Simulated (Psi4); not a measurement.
# U-r2SCAN/cc-pVTZ run of NO2 (nitrogen dioxide)

What is the energy change on altering one bond length of NO2 (nitrogen dioxide) at U-r2SCAN/cc-pVTZ? 

The results are computed with Psi4 1.11.

2 further runs of the same task are left out: 2 set aside as unsound or not needed.

**What was measured.**

NIST CCCBDB quotes, for the gas: dipole moment 0.32 D.

How close the calculation comes is told below.

### Step 1. The structure to begin with

The species is NO2 (3 atoms), meant as a doublet with charge 0. As SMILES, `[O]N=O`. The coordinates come from a PBE0-D4/def2-TZVP relaxation.

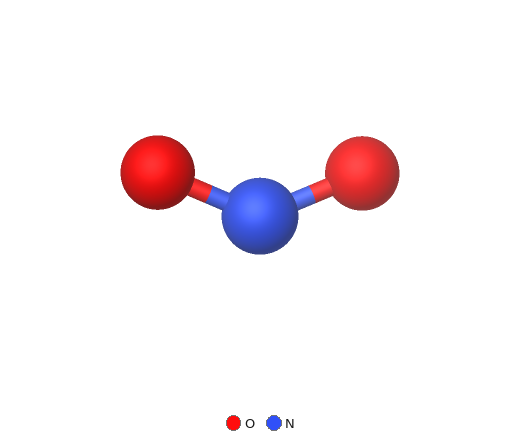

Viewed from a chosen angle; oxygen red, nitrogen blue.

### Step 2. Energy and gradient at U-r2SCAN/cc-pVTZ

Contents of calc.py:

```python
import psi4

psi4.set_memory('2200 MB')
psi4.set_num_threads(1)
psi4.core.set_output_file('no2.out', False)

molecule = psi4.geometry("""
0 2
O      0.209760    -1.082190     0.000620
N     -0.265470    -0.009110    -0.145890
O      0.055690     1.091300     0.145270
symmetry c1
no_reorient
no_com
""")

psi4.set_options({
    'basis': 'cc-pVTZ',
    'reference': 'uks',
    'puream': True,
    'e_convergence': 1e-09,
    'd_convergence': 1e-08,
    'scf_type': 'pk',
    'dft_radial_points': 99,
    'dft_spherical_points': 590,
    'maxiter': 100,
})

e, wfn = psi4.gradient("r2scan", return_wfn=True)
psi4.oeprop(wfn, "WIBERG_LOWDIN_INDICES", "LOWDIN_CHARGES", "MAYER_INDICES")
print('gradient / Eh bohr^-1')
print(e.np.round(6))
print(f'energy = {wfn.energy():.10f} Eh')
```

The run is started by

```
$ python calc.py
```

no2.out, cut to the lines that bear on the results:

```text
[...]
  Running in c1 symmetry.
[...]
  Nuclear repulsion =   65.620562169471697
[...]
  Multiplicity = 2
[...]
  Nalpha       = 12
  Nbeta        = 11
[...]
    Number of basis functions: 90
[...]
   @UKS iter   1:  -204.99547718631015   -8.69995e-02   5.42575e-03 ADIIS/DIIS
[...]
   @UKS iter  12:  -205.06807995336595   -1.93268e-12   2.85766e-09 DIIS
[...]
   @S^2 Observed:                7.538187794E-01
[...]
    Orbital Energies [Eh]
    ---------------------
    Alpha Occupied:
       1A    -19.064171     2A    -19.064168     3A    -14.400839
       4A     -1.255796     5A     -1.108193     6A     -0.640444
       7A     -0.544019     8A     -0.540296     9A     -0.538595
      10A     -0.352983    11A     -0.345676    12A     -0.244693
    Alpha Virtual:
      13A     -0.114045    14A      0.181763    15A      0.308734
      16A      0.381038    17A      0.402739    18A      0.414404
      19A      0.474427    20A      0.556770    21A      0.584499
      22A      0.607896    23A      0.629240    24A      0.668658
      25A      0.670894    26A      0.903879    27A      0.905603
[...]
  @UKS Final Energy:  -205.06807995336595
   => Energetics <=
    Nuclear Repulsion Energy =             65.6205621694716967
    One-Electron Energy =                -410.1526523524587446
    Two-Electron Energy =                 163.3501066298142064
    DFT Exchange-Correlation Energy =     -23.8860964001930682
    Empirical Dispersion Energy =           0.0000000000000000
    VV10 Nonlocal Energy =                  0.0000000000000000
    Total Energy =                       -205.0680799533659524
[...]
 Multipole Moments:
 ------------------------------------------------------------------------------------
     Multipole            Electronic (a.u.)      Nuclear  (a.u.)        Total (a.u.)
 ------------------------------------------------------------------------------------
 L = 1.  Multiply by 2.5417464519 to convert [e a0] to [Debye]
 Dipole X            :         -0.6012023            0.5013632           -0.0998390
 Dipole Y            :         -0.0206497            0.0172154           -0.0034343
 Dipole Z            :         -0.3305613            0.2756921           -0.0548691
 Magnitude           :                                                    0.1139748
[...]
  -Total Gradient:
     Atom            X                  Y                   Z
    ------   -----------------  -----------------  -----------------
       1       -0.008514983437     0.017355257585    -0.002822116449
       2        0.014681160375     0.000498520326     0.008067729814
       3       -0.006017576347    -0.017848680482    -0.005163947548
[...]
```

Standard output:

```text
gradient / Eh bohr^-1
[[-0.008515  0.017355 -0.002822]
 [ 0.014681  0.000499  0.008068]
 [-0.006018 -0.017849 -0.005164]]
energy = -205.0680799534 Eh
```

Wall time 31 s (1 thread of AMD EPYC 9R45 (Zen 5), shared host); peak memory 1.3 GiB.

### Step 3. The distorted shape: a single-point energy at U-r2SCAN/cc-pVTZ

Contents of input.inp:

```
memory 2200 mb

molecule mol {
  0 2
  O
  N 1 1.182713
  O 2 1.5375 1 134.7938
  symmetry c1
}

set {
  reference            uks
  puream               true
  e_convergence        1e-09
  d_convergence        1e-08
  scf_type             pk
  dft_radial_points    99
  dft_spherical_points 590
  maxiter              100
}

E, wfn = energy("r2scan/cc-pVTZ", return_wfn=True)
```

The run is started by

```
$ psi4 input.inp input.out -n 1
```

input.out, cut to the lines that bear on the results:

```text
[...]
  Running in c1 symmetry.
[...]
  Nuclear repulsion =   57.796277627886340
[...]
  Multiplicity = 2
[...]
  Nalpha       = 12
  Nbeta        = 11
[...]
    Number of basis functions: 90
[...]
   @UKS iter   1:  -204.88544747069000   -4.58857e-01   6.17215e-03 DIIS/ADIIS
[...]
   @UKS iter  17:  -205.00879570561398   -9.37916e-13   4.10020e-09 DIIS
[...]
   @S^2 Observed:                7.647177072E-01
[...]
    Orbital Energies [Eh]
    ---------------------
    Alpha Occupied:
       1A    -19.116500     2A    -19.054718     3A    -14.402840
       4A     -1.224522     5A     -0.973594     6A     -0.678459
       7A     -0.530695     8A     -0.510350     9A     -0.507954
      10A     -0.331220    11A     -0.324974    12A     -0.289067
    Alpha Virtual:
      13A     -0.170548    14A     -0.053867    15A      0.242130
      16A      0.412032    17A      0.426673    18A      0.431134
      19A      0.459288    20A      0.538289    21A      0.572838
      22A      0.602443    23A      0.639679    24A      0.668398
      25A      0.683058    26A      0.897024    27A      0.906216
[...]
  @UKS Final Energy:  -205.00879570561398
   => Energetics <=
    Nuclear Repulsion Energy =             57.7962776278863402
    One-Electron Energy =                -394.8732664188415811
    Two-Electron Energy =                 155.7405425893596771
    DFT Exchange-Correlation Energy =     -23.6723495040184382
    Empirical Dispersion Energy =           0.0000000000000000
    VV10 Nonlocal Energy =                  0.0000000000000000
    Total Energy =                       -205.0087957056139771
[...]
 Multipole Moments:
 ------------------------------------------------------------------------------------
     Multipole            Electronic (a.u.)      Nuclear  (a.u.)        Total (a.u.)
 ------------------------------------------------------------------------------------
 L = 1.  Multiply by 2.5417464519 to convert [e a0] to [Debye]
 Dipole X            :         -0.2496851            0.0026983           -0.2469868
 Dipole Y            :          0.4056193            0.0002460            0.4058652
 Dipole Z            :         -0.0000000            0.0000000           -0.0000000
 Magnitude           :                                                    0.4751095
[...]
```

It took 32 s on 1 thread of AMD EPYC 9R45 (Zen 5), shared host; peak memory 1.3 GiB.

### Step 4. Summary of results

At U-r2SCAN/cc-pVTZ:

```
                                                         quantity          value
                                        first shape: total energy  -205.06808 Eh
                                       first shape: dipole moment         0.29 D
                  first shape: HOMO energy (highest over α and β)       -6.66 eV
                   first shape: LUMO energy (lowest over α and β)       -4.37 eV
                                                first shape: ⟨S²⟩          0.754
                            first shape: largest force on an atom     1.005 eV/Å
                                    distorted shape: total energy  -205.00880 Eh
                                   distorted shape: dipole moment         1.21 D
              distorted shape: HOMO energy (highest over α and β)       -7.87 eV
               distorted shape: LUMO energy (lowest over α and β)       -5.35 eV
                                            distorted shape: ⟨S²⟩          0.765
energy change with the N2–O3 bond stretched from 1.183 to 1.538 Å       1.613 eV
```

With the N2–O3 bond stretched from 1.183 to 1.538 Å the energy rises by 1.61 eV (37 kcal/mol). The first shape isn't relaxed at this level, so the change isn't measured from a minimum. The largest force (first shape) is 1.00 eV/Å: the shape isn't a stationary point for this species at this level. Experiment gives 0.32 D for the dipole moment (NIST CCCBDB), so the computed value is 0.03 D (9 %) too low.
